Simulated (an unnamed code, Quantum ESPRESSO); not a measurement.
## Li2O (Fm-3m): from Born charge to LO-TO splitting

How high does the longitudinal optical mode of Li2O (Fm-3m) lie, given the transverse one, the Born charge and ε∞?

Program: Quantum ESPRESSO 8.0 development, patched. Level of theory: DFT LDA, scalar-relativistic, plane waves, PseudoDojo norm-conserving pseudopotentials. Results are calculated unless marked as measured.

## 1. The relaxed structure

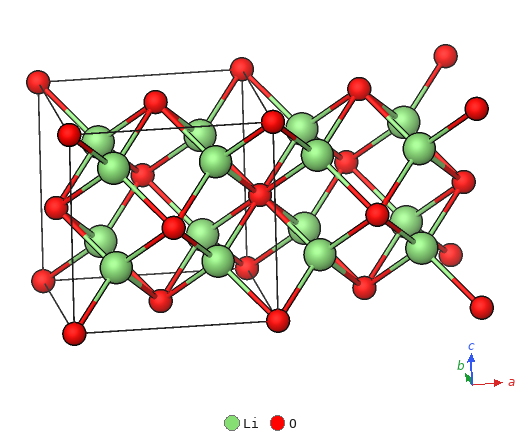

Start, viewed slightly off an axis; lithium green, oxygen red. 2×1×1 cells are drawn. This picture shows the conventional cell, with its axes. Some periodic images of atoms are drawn too.

Coordinates:

```cif
data_structure
_symmetry_space_group_name_H-M 'Fm-3m'
_symmetry_Int_Tables_number 225
_cell_length_a 4.4910
_cell_length_b 4.4910
_cell_length_c 4.4910
_cell_angle_alpha 90.000
_cell_angle_beta 90.000
_cell_angle_gamma 90.000
_cell_volume 90.58
loop_
_atom_site_label
_atom_site_type_symbol
_atom_site_symmetry_multiplicity
_atom_site_Wyckoff_symbol
_atom_site_fract_x
_atom_site_fract_y
_atom_site_fract_z
_atom_site_occupancy
Li1 Li 8 c 0.75000 0.25000 0.75000 1
O1 O 4 a 0.00000 0.00000 0.00000 1
```

This is the cell after its relaxation at this level of theory, not the database cell from which that began.

## 2. What the response run gave

A linear-response run on the relaxed cell, with the response to an electric field; only its zone-centre results are used. Cutoff 84 Ry, k mesh 12×12×12.

The log of the run:

```text
[banners, grids, parts of the stress and lines that vanish by symmetry left out]
Program PHONON v.8.0dev
     Dynamical matrices for q-points given in input
     (   1q-points):
[...]
Exchange-correlation= PW
                           (   1   4   0   0   0   0   0)
[...]
kinetic-energy cut-off    =      84.0000  Ry
     charge density cut-off    =     336.0000  Ry
     convergence threshold     =      1.0E-18
[...]
Exchange-correlation= PW
                           (   1   4   0   0   0   0   0)
[...]
q = (   0.0000000   0.0000000   0.0000000 )
     49 Sym.Ops. (with q -> -q+G )
     G cutoff =  306.5009  (  16049 G-vectors)     FFT grid: ( 36, 36, 36)
     number of k points=    72
[...]
Mode symmetry, O_h (m-3m)  point group:
[...]
Dielectric constant
[...]
End of electric fields calculation
          Dielectric constant in cartesian axis
          (       2.897759012      -0.000000000       0.000000000 )
          (      -0.000000000       2.897759012       0.000000000 )
          (      -0.000000000       0.000000000       2.897759012 )
          Effective charges (d Force / dE) in cartesian axis without acoustic sum rule applied (asr)
           atom    1  Li    Mean Z*:        0.88894
      Ex  (        0.88894        0.00000       -0.00000 )
      Ey  (       -0.00000        0.88894        0.00000 )
      Ez  (       -0.00000        0.00000        0.88894 )
           atom    2  Li    Mean Z*:        0.88894
      Ex  (        0.88894       -0.00000       -0.00000 )
      Ey  (       -0.00000        0.88894        0.00000 )
      Ez  (       -0.00000        0.00000        0.88894 )
           atom    3  O     Mean Z*:       -1.77795
      Ex  (       -1.77795        0.00000        0.00000 )
      Ey  (        0.00000       -1.77795       -0.00000 )
      Ez  (        0.00000       -0.00000       -1.77795 )
          Effective charges Sum: Mean:       -0.00008
[...]
Effective charges (d Force / dE) in cartesian axis with asr applied:
           atom    1  Li    Mean Z*:        0.88896
[...]
atom    2  Li    Mean Z*:        0.88896
[...]
atom    3  O     Mean Z*:       -1.77793
[...]
Dielectric constant from finite-differences
          (       2.897717612       0.000000000      -0.000000000 )
          (       0.000000000       2.897717612       0.000000000 )
          (      -0.000000000       0.000000000       2.897717612 )
[...]
(       0.000000000       0.000000000       0.000000000 )
          (      -0.000000000      -0.000000000      -0.000000000 )
[...]
(       0.000000000       0.000000000       0.000000000 )
          (      -0.000000000      -0.000000000      -0.000000000 )
          (      -0.000000000      -0.000000000       0.000000000 )
          (      -0.000000000      -0.000000000       0.000000000 )
          (       0.000000000      -0.000000000       0.000000000 )
[...]
Representation #   1 modes #   1   2   3
[...]
End of self-consistent calculation
     Convergence has been achieved
     Representation #   2 modes #   4   5   6
[...]
End of self-consistent calculation
     Convergence has been achieved
     Representation #   3 modes #   7   8   9
[...]
End of self-consistent calculation
     Convergence has been achieved
[...]
Dielectric constant in cartesian axis
          (       2.897759012      -0.000000000       0.000000000 )
          (      -0.000000000       2.897759012       0.000000000 )
          (      -0.000000000       0.000000000       2.897759012 )
          Effective charges (d Force / dE) in cartesian axis without acoustic sum rule applied (asr)
           atom    1  Li    Mean Z*:        0.88894
      Ex  (        0.88894        0.00000       -0.00000 )
      Ey  (       -0.00000        0.88894        0.00000 )
      Ez  (       -0.00000        0.00000        0.88894 )
           atom    2  Li    Mean Z*:        0.88894
      Ex  (        0.88894       -0.00000       -0.00000 )
      Ey  (       -0.00000        0.88894        0.00000 )
      Ez  (       -0.00000        0.00000        0.88894 )
           atom    3  O     Mean Z*:       -1.77795
      Ex  (       -1.77795        0.00000        0.00000 )
      Ey  (        0.00000       -1.77795       -0.00000 )
      Ez  (        0.00000       -0.00000       -1.77795 )
          Effective charges Sum: Mean:       -0.00008
[...]
Effective charges (d Force / dE) in cartesian axis with asr applied:
           atom    1  Li    Mean Z*:        0.88896
[...]
atom    2  Li    Mean Z*:        0.88896
[...]
atom    3  O     Mean Z*:       -1.77793
[...]
q = (    0.000000000   0.000000000   0.000000000 )
[...]
freq (    1) =       0.036042 [THz] =       1.202233 [cm-1]
     freq (    2) =       0.036042 [THz] =       1.202233 [cm-1]
     freq (    3) =       0.036042 [THz] =       1.202233 [cm-1]
     freq (    4) =      14.422925 [THz] =     481.096989 [cm-1]
     freq (    5) =      14.422925 [THz] =     481.096989 [cm-1]
     freq (    6) =      14.422925 [THz] =     481.096989 [cm-1]
     freq (    7) =      16.873934 [THz] =     562.853863 [cm-1]
     freq (    8) =      16.873934 [THz] =     562.853863 [cm-1]
     freq (    9) =      16.873934 [THz] =     562.853863 [cm-1]
[...]
Mode symmetry, O_h (m-3m)  point group:
     freq (   1-   3) =          1.2  [cm-1]   --> T_1u G_15  G_4- I
     freq (   4-   6) =        481.1  [cm-1]   --> T_1u G_15  G_4- I
     freq (   7-   9) =        562.9  [cm-1]   --> T_2g G_25' G_5+ R

   JOB DONE.
```

```csv
quantity,value
cell volume Ω (Å³),22.645
mass of Li (u),6.940
mass of O (u),15.999
"Born charge of Li, raw (e)",0.889
"Born charge of O, raw (e)",-1.778
ε∞,2.898
ω(TO) after the sum rule (cm⁻¹),481.1
```

## 3. The calculation

The charges must sum to zero over the cell; taking off their mean, 0.000 e, leaves Z* = -1.778 e on O. In the polar mode O moves against the two Li, so the reduced mass is μ = 16.00 × 13.88 / 29.88 = 7.432 u.

A longitudinal wave builds up a field that adds to the restoring force: ω(LO)² = ω(TO)² + 4π Z*² / (μ Ω ε∞), in Hartree atomic units. With μ = 13548 electron masses and Ω = 152.81 bohr³ the second term is 6.6211e-06 Ha², or 318935 cm⁻² (1 Ha = 219474.6 cm⁻¹).

So ω(LO) = √(231457 + 318935) = 741.9 cm⁻¹, and by the Lyddane-Sachs-Teller relation ε₀ = ε∞ (ω(LO)/ω(TO))² = 6.89.

## 4. Check against the program

The analysis program adds the same non-analytic term to the full matrix, here for q along (1 0 0).

The log of the run:

```text
[banners, grids, parts of the stress and lines that vanish by symmetry left out]
[banner, memory and clock lines left out]
Program DYNMAT v.8.0dev

     Reading Dynamical Matrix from file g.dyn
     ...Force constants read
     ...epsilon and Z* read
     ...Raman cross sections read

     Polarizability (A^3 units)
     multiply by 0.612525 for Clausius-Mossotti correction (not under assume_isolated = 'mt')
         3.419778   -0.000000   -0.000000
        -0.000000    3.419778    0.000000
         0.000000    0.000000    3.419778

     IR activities are in (D/A)^2/amu units
     Raman activities are in A^4/amu units
     multiply Raman by 0.140765 for Clausius-Mossotti correction (not under assume_isolated = 'mt')

# mode   [cm-1]    [THz]      IR          Raman   depol.fact
    1     -0.00   -0.0000    0.0000         0.0000    0.2819
    2     -0.00   -0.0000    0.0000         0.0000    0.6495
[...]
8    562.85   16.8739    0.0000         1.4950    0.7500
    9    741.88   22.2411    9.8125         0.0000    0.4816

[end of the log left out, with the tail of the file of modes that dynmat.x writes under the same name]
```

ε₀ comes from the program's run without a direction of q.

```csv
quantity,by hand,program
ω(LO) (cm⁻¹),741.9,741.9
ε₀,6.89,6.89
```

## 5. Outcome

* TO mode: 481.1 cm⁻¹
* LO mode: 741.9 cm⁻¹
* static dielectric constant: 6.891

In words: The LO mode of Li2O (Fm-3m) lies at 742 cm⁻¹, 261 cm⁻¹ above the TO mode; the formula meets the program within 0.1 cm⁻¹, as it must for a cubic crystal with one polar mode. ω(LO)² − ω(TO)² goes with Z*²/ε∞: an error of 5 % in ε∞ would move the LO mode by 10.3 cm⁻¹, and semilocal functionals tend to overestimate ε∞. These are harmonic values at zero temperature, at the volume of this functional, for the structure held cubic; stability elsewhere in the zone is no part of this calculation.

Wall times in the study that this comes from, which may hold more runs than are used here (LDA, Li2O, 3 atoms, k-mesh 12×12×12, cutoff 84 Ry), on shared hosts:

| program | run | hardware | runs | wall time |
| --- | --- | --- | --- | --- |
| Quantum ESPRESSO's pw.x | SCF | 4 MPI ranks of Arm Neoverse N1 | 1 | 12 s |
| Quantum ESPRESSO's ph.x | phonons by linear response | 4 MPI ranks of Arm Neoverse N1 | 1 | 8.7 min |
| Quantum ESPRESSO's dynmat.x | zone-centre modes, IR and Raman | 1 thread of Arm Neoverse N1 | 2 | 0.47 to 0.53 s each |

Each time is that of one step. Some steps read the files of earlier runs, which need not all be listed here.

[Host names and launcher messages were left out of these logs when they were recorded.]

[Logs are printed without paths, hosts, clocks, repeated set-up lines and the standing remarks that a program may print on its own settings, such as how far it seeks lower states.]

[Hosts, paths, dates, database ids (printed as entryN), source tags and the programs' standing remarks are cut or masked in the printed files.]
